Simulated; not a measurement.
# Ru16CO: one change and its effect

System: Ru16CO (slab, 18 atoms in the cell).
Method of the first run: DFT PBE, scalar-relativistic, plane waves, PAW, no spin polarisation.

The structure derives from an entry of the Crystallography Open Database. Text and figures count atoms from 1; the logs count them from 0 in places.

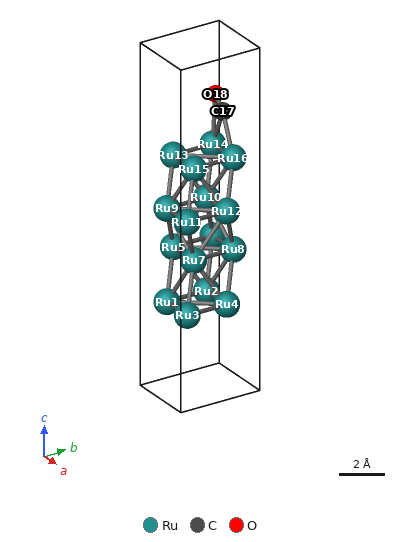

The structure as given in the input (ball-and-stick view of the cell of the calculation, with the vacuum cut short, seen slightly off an axis; atoms are numbered from 1 in the order of the input).

**Input, the first run**
```yaml
crystal:
  lattice:
    - [5.4400501762, 0.0, 0.0]
    - [-2.7200250881, 4.7112216504, 0.0]
    - [0.0, 0.0, 24.3659169473]
  atoms:
    - { symbol: Ru, position: [0.3333333333, 0.1666666667, 0.1641637378] }
    - { symbol: Ru, position: [0.3333333333, 0.6666666667, 0.1641637378] }
    - { symbol: Ru, position: [0.8333333333, 0.1666666667, 0.1641637378] }
    - { symbol: Ru, position: [0.8333333333, 0.6666666667, 0.1641637378] }
    - { symbol: Ru, position: [0.1666666667, 0.3333333333, 0.2523354555] }
    - { symbol: Ru, position: [0.1666666667, 0.8333333333, 0.2523354555] }
    - { symbol: Ru, position: [0.6666666667, 0.3333333333, 0.2523354555] }
    - { symbol: Ru, position: [0.6666666667, 0.8333333333, 0.2523354555] }
    - { symbol: Ru, position: [0.3333333333, 0.1666666667, 0.3401874887] }
    - { symbol: Ru, position: [0.3333333333, 0.6666666667, 0.3401874887] }
    - { symbol: Ru, position: [0.8333333333, 0.1666666667, 0.3401874887] }
    - { symbol: Ru, position: [0.8333333333, 0.6666666667, 0.3401874887] }
    - { symbol: Ru, position: [0.1666666667, 0.3333333333, 0.4254269178] }
    - { symbol: Ru, position: [0.1666666667, 0.8333333333, 0.4254269178] }
    - { symbol: Ru, position: [0.6666666667, 0.3333333333, 0.4254269178] }
    - { symbol: Ru, position: [0.6666666667, 0.8333333333, 0.4254269178] }
    - { symbol: C, position: [0.4166666667, 0.8333333333, 0.4997110092] }
    - { symbol: O, position: [0.2320011883, 0.8333333333, 0.5235147512] }
basis:
  ecutwfc: 420
kpoints:
  mp_grid: { grid: [6, 6, 1] }
hamiltonian:
  xc: pbe
scf:
  occupations: { method: gaussian, width: 0.1 }
output:
  forces: true
  eigenvalues: true
efield:
  axis: 3
  dipole_correction: true
  ramp_width: 0.04
```

Launched with:
```bash
dft run input.yaml --threads 4 --pin off --max-ram 12288MiB --backend cpu --events-out ev --progress --plain --runs-dir out
```

Hardware: 4 threads of Arm Neoverse V1, 24 GiB of memory available, shared host.

**Output, shortened to warnings, some set-up lines, iterations and results (the first run)**
```
Basis set: ecut = 420 eV, 12159 PW (Γ), exchange–correlation on 80×80×360 points (8 copies of the dense FFT grid, shifted against one another)
Symmetry: 1 space group operations
k-points: 20 of 36 (time reversal used)
Initial density: superposition of atomic densities (neutral atoms: chi_scale 0, normalization atom), corrected by the library's trained network
[...]
SCF iter   1: F=—  HF=-94868.034662 eV  |F-HF|=—  |Δ(HF+E_count)|=         —  Δρ=1.19e-2  dr2=5.41e0  ethr=1.77e-3  p=0.059 e·Å  D=1.71e-2 V/Å  ΔV_dip=-0.42 eV  …
SCF iter   2: F=—  HF=-94867.913967 eV  |F-HF|=—  |Δ(HF+E_count)|=   1.21e-1  Δρ=4.60e-3  dr2=2.23e-1  ethr=1.77e-3  p=0.024 e·Å  D=7.03e-3 V/Å  ΔV_dip=-0.17 eV  …
SCF iter   3: F=—  HF=-94867.904639 eV  |F-HF|=—  |Δ(HF+E_count)|=   9.33e-3  Δρ=1.74e-3  dr2=3.35e-2  ethr=8.39e-5  p=0.039 e·Å  D=1.12e-2 V/Å  ΔV_dip=-0.27 eV  …
SCF iter   4: F=—  HF=-94867.900905 eV  |F-HF|=—  |Δ(HF+E_count)|=   3.73e-3  Δρ=4.74e-4  dr2=4.76e-3  ethr=1.26e-5  p=0.034 e·Å  D=9.87e-3 V/Å  ΔV_dip=-0.24 eV  …
SCF iter   5: F=—  HF=-94867.900378 eV  |F-HF|=—  |Δ(HF+E_count)|=   5.27e-4  Δρ=1.10e-4  dr2=3.04e-4  ethr=1.79e-6  p=0.034 e·Å  D=9.86e-3 V/Å  ΔV_dip=-0.24 eV  …
SCF iter   6: F=—  HF=-94867.900413 eV  |F-HF|=—  |Δ(HF+E_count)|=   3.55e-5  Δρ=4.12e-5  dr2=2.97e-5  ethr=1.14e-7  p=0.034 e·Å  D=9.92e-3 V/Å  ΔV_dip=-0.24 eV  …
SCF iter   7: F=—  HF=-94867.901120 eV  |F-HF|=—  |Δ(HF+E_count)|=   7.07e-4  Δρ=1.75e-5  dr2=3.45e-6  ethr=1.12e-8  p=0.034 e·Å  D=9.93e-3 V/Å  ΔV_dip=-0.24 eV  …
SCF iter   8: F=—  HF=-94867.901126 eV  |F-HF|=—  |Δ(HF+E_count)|=   5.63e-6  Δρ=6.87e-6  dr2=4.85e-7  ethr=1.30e-9  p=0.034 e·Å  D=9.95e-3 V/Å  ΔV_dip=-0.24 eV  …
SCF iter   9: F=-94867.901127 eV  HF=-94867.901127 eV  |F-HF|=1.86e-7  |Δ(HF+E_count)|=   1.06e-6  Δρ=2.62e-6  dr2=8.17e-8  ethr=3.76e-11  p=0.034 e·Å  D=9.95e-3 V/Å  …
SCF 1 converged in 9 iterations: F = -94867.901127 eV  dr2 = 8.17e-8
SCF converged after 9 iterations
Free energy (F): -94867.901127 eV
Harris-Foulkes:  -94867.901127 eV  (|F-HF|=1.86e-7)
Internal energy: -94867.796726 eV  (E = F + TS)
E sigma→0 (E₀):  -94867.848927 eV
Entropy (-TS):   -0.104401 eV (-5.800 meV/atom)
Fermi energy:    5.376775 eV
Dipole field:    D = 0.009996 V/Å  (p = 0.034498 e·Å, saw-weighted, corrected)
Work function:   Φ+ = 4.7925 eV   Φ− = 5.0361 eV
Levels:          The Fermi level and band energies are counted from a zero that moves with the ramp; work functions are not
--- Per-component energies (eV) ---
  E_band       = -5507.064062
  E_kinetic    = 8466.553453
  E_local      = -432320.666479  (includes V_loc(G=0)·N_el)
  E_nonlocal   = 5572.577260
  E_hartree    = 210161.344498
  E_xc         = -3154.428590
  E_vxc        = -3958.896300  (∫ρ·V_xc dr)
  E_paw        = -55630.617922  (= ΣΔE_a)
  E_vpaw       = -3591.951778  (= ΣTr[D̂ρ^β])
  E_aug_tail   = -0.000548  (compensation charges beyond the density's cutoff)
  E_efield     = 0.000172  (sawtooth field / dipole correction)
  E_vefield    = 2.598231  (∫n·V_field dr)
  E_ewald      = 172037.441429
  E_smearing   = -0.104401  (= −TS)
  E_closure    = 0.000000  (closes the sum)
  Σ components = -94867.901127   (vs F -94867.901127, Δ=0.00e0)
--- Forces (eV/Å), atoms counted from 1 ---
  atom   1  Ru     0.06961800     0.05109158     0.68564865
  atom   2  Ru    -0.00735888    -0.00809251     0.57781619
  atom   3  Ru    -0.03359633     0.05285352     0.69030236
  atom   4  Ru     0.00804578    -0.07231769     0.62417939
  atom   5  Ru    -0.03057882     0.01814280    -0.58778486
  atom   6  Ru     0.00405757     0.02827786    -0.61070852
  atom   7  Ru    -0.04423306    -0.01744258    -0.77676777
  atom   8  Ru    -0.01131314     0.00295962    -0.61139047
  atom   9  Ru     0.01563612     0.15735978    -0.07141597
  atom  10  Ru     0.11023159    -0.21685835    -0.16030907
  atom  11  Ru     0.08514369     0.23066345    -0.11846328
  atom  12  Ru     0.01790628    -0.26695171     0.08822901
  atom  13  Ru    -0.00750581    -0.13707941    -0.23620342
  atom  14  Ru    -0.43632954     0.13158365     0.18378609
  atom  15  Ru    -0.01031669     0.20359295    -0.31231620
  atom  16  Ru    -0.83336525    -0.13331137     1.76352435
  atom  17  C      2.48704589     0.00649863    -2.80710010
  atom  18  O     -1.38312040    -0.03096919     1.67876393
  max |Σ_I F_I| component: 2.10e-4 eV/Å
```

The second run used a changed input.

**The two runs side by side**

```tsv
quantity	the first run	the second run
outcome	converged	converged
free energy per atom (eV)	−5270.4390	−5270.4423
energy per atom, smearing taken to zero (eV)	−5270.4361	−5270.4393
gap on the mesh (eV)	0.00	0.00
work function (eV)	4.79	–
largest force (eV/Å)	3.750	3.788
SCF iterations	9	9
irreducible k-points	20	5
plane waves at Γ	12159	12159
wall time (shared host)	54 s	14 s
```

What was changed in the input?

The change (lines with − go, lines with + come):
```diff
-  mp_grid: { grid: [6, 6, 1] }
+  mp_grid: { grid: [3, 3, 1], shift: [0.5, 0.5, 0.0] }
```

The free energy of the second run is 3.3 meV per atom lower, which measures how much it depends on this numerical setting. The largest force goes from 3.750 to 3.788 eV/Å. The number of SCF iterations is the same. The irreducible k-points go from 20 to 5. On the same kind of shared host the second run took about 0.26 times as long.

**Output, shortened to warnings, some set-up lines, iterations and results (the second run)**
```
Basis set: ecut = 420 eV, 12159 PW (Γ), exchange–correlation on 80×80×360 points (8 copies of the dense FFT grid, shifted against one another)
Symmetry: 1 space group operations
k-points: 5 of 9 (time reversal used)
Initial density: superposition of atomic densities (neutral atoms: chi_scale 0, normalization atom), corrected by the library's trained network
[...]
SCF iter   1: F=—  HF=-94868.100567 eV  |F-HF|=—  |Δ(HF+E_count)|=         —  Δρ=1.26e-2  dr2=5.59e0  ethr=1.77e-3  p=0.059 e·Å  D=1.71e-2 V/Å  ΔV_dip=-0.42 eV  …
SCF iter   2: F=—  HF=-94868.000122 eV  |F-HF|=—  |Δ(HF+E_count)|=   1.00e-1  Δρ=7.24e-3  dr2=5.92e-1  ethr=1.77e-3  p=0.020 e·Å  D=5.70e-3 V/Å  ΔV_dip=-0.14 eV  …
SCF iter   3: F=—  HF=-94867.964140 eV  |F-HF|=—  |Δ(HF+E_count)|=   3.60e-2  Δρ=2.01e-3  dr2=6.87e-2  ethr=2.23e-4  p=0.038 e·Å  D=1.11e-2 V/Å  ΔV_dip=-0.27 eV  …
SCF iter   4: F=—  HF=-94867.960605 eV  |F-HF|=—  |Δ(HF+E_count)|=   3.53e-3  Δρ=5.17e-4  dr2=6.23e-3  ethr=2.58e-5  p=0.035 e·Å  D=1.02e-2 V/Å  ΔV_dip=-0.25 eV  …
SCF iter   5: F=—  HF=-94867.960126 eV  |F-HF|=—  |Δ(HF+E_count)|=   4.78e-4  Δρ=1.77e-4  dr2=7.44e-4  ethr=2.34e-6  p=0.035 e·Å  D=1.03e-2 V/Å  ΔV_dip=-0.25 eV  …
SCF iter   6: F=—  HF=-94867.960119 eV  |F-HF|=—  |Δ(HF+E_count)|=   7.02e-6  Δρ=6.58e-5  dr2=8.65e-5  ethr=2.80e-7  p=0.036 e·Å  D=1.04e-2 V/Å  ΔV_dip=-0.25 eV  …
SCF iter   7: F=—  HF=-94867.960845 eV  |F-HF|=—  |Δ(HF+E_count)|=   7.26e-4  Δρ=2.35e-5  dr2=6.03e-6  ethr=3.25e-8  p=0.036 e·Å  D=1.04e-2 V/Å  ΔV_dip=-0.25 eV  …
SCF iter   8: F=—  HF=-94867.960853 eV  |F-HF|=—  |Δ(HF+E_count)|=   7.75e-6  Δρ=8.44e-6  dr2=6.03e-7  ethr=2.27e-9  p=0.036 e·Å  D=1.04e-2 V/Å  ΔV_dip=-0.25 eV  …
SCF iter   9: F=-94867.960856 eV  HF=-94867.960855 eV  |F-HF|=2.10e-7  |Δ(HF+E_count)|=   2.12e-6  Δρ=2.74e-6  dr2=8.12e-8  ethr=3.76e-11  p=0.036 e·Å  D=1.04e-2 V/Å  …
SCF 1 converged in 9 iterations: F = -94867.960856 eV  dr2 = 8.12e-8
SCF converged after 9 iterations
Free energy (F): -94867.960856 eV
Harris-Foulkes:  -94867.960855 eV  (|F-HF|=2.10e-7)
Internal energy: -94867.853444 eV  (E = F + TS)
E sigma→0 (E₀):  -94867.907150 eV
Entropy (-TS):   -0.107411 eV (-5.967 meV/atom)
Fermi energy:    5.360565 eV
Dipole field:    D = 0.010470 V/Å  (p = 0.036131 e·Å, saw-weighted, corrected)
Work function:   Φ+ = 4.8034 eV   Φ− = 5.0585 eV
Levels:          The Fermi level and band energies are counted from a zero that moves with the ramp; work functions are not
--- Per-component energies (eV) ---
  E_band       = -5505.270896
  E_kinetic    = 8467.215292
  E_local      = -432323.333131  (includes V_loc(G=0)·N_el)
  E_nonlocal   = 5572.933527
  E_hartree    = 210163.197812
  E_xc         = -3154.488115
  E_vxc        = -3958.973107  (∫ρ·V_xc dr)
  E_paw        = -55630.819901  (= ΣΔE_a)
  E_vpaw       = -3592.278261  (= ΣTr[D̂ρ^β])
  E_aug_tail   = -0.000547  (compensation charges beyond the density's cutoff)
  E_efield     = 0.000189  (sawtooth field / dipole correction)
  E_vefield    = 2.721280  (∫n·V_field dr)
  E_ewald      = 172037.441429
  E_smearing   = -0.107411  (= −TS)
  E_closure    = -0.000000  (closes the sum)
  Σ components = -94867.960856   (vs F -94867.960856, Δ=0.00e0)
--- Forces (eV/Å), atoms counted from 1 ---
  atom   1  Ru     0.07375141     0.03602559     0.64404999
  atom   2  Ru    -0.05453323    -0.00776230     0.53917254
  atom   3  Ru    -0.04191756     0.03987173     0.62869943
  atom   4  Ru     0.04407583    -0.06943435     0.60222371
  atom   5  Ru    -0.02330575     0.06116887    -0.63134309
  atom   6  Ru    -0.02977952     0.01121036    -0.63500144
  atom   7  Ru    -0.03534989     0.02567511    -0.80132747
  atom   8  Ru     0.01844224    -0.02993159    -0.59111629
  atom   9  Ru    -0.00997265     0.15331208     0.00111038
  atom  10  Ru     0.12608634    -0.22283869    -0.08766651
  atom  11  Ru     0.06875258     0.22361596    -0.06356477
  atom  12  Ru     0.05019532    -0.27455648     0.16557811
  atom  13  Ru     0.00161529    -0.13433210    -0.22784769
  atom  14  Ru    -0.45268435     0.12061411     0.14970818
  atom  15  Ru    -0.00758929     0.21334424    -0.30402506
  atom  16  Ru    -0.84076954    -0.13086815     1.76299355
  atom  17  C      2.52062592     0.00811545    -2.82800889
  atom  18  O     -1.40765871    -0.02322249     1.67621998
  max |Σ_I F_I| component: 1.45e-4 eV/Å
```

For the second run: These settings are looser than, or depart from, a standard set-up, so the numbers are not reference values for this system.
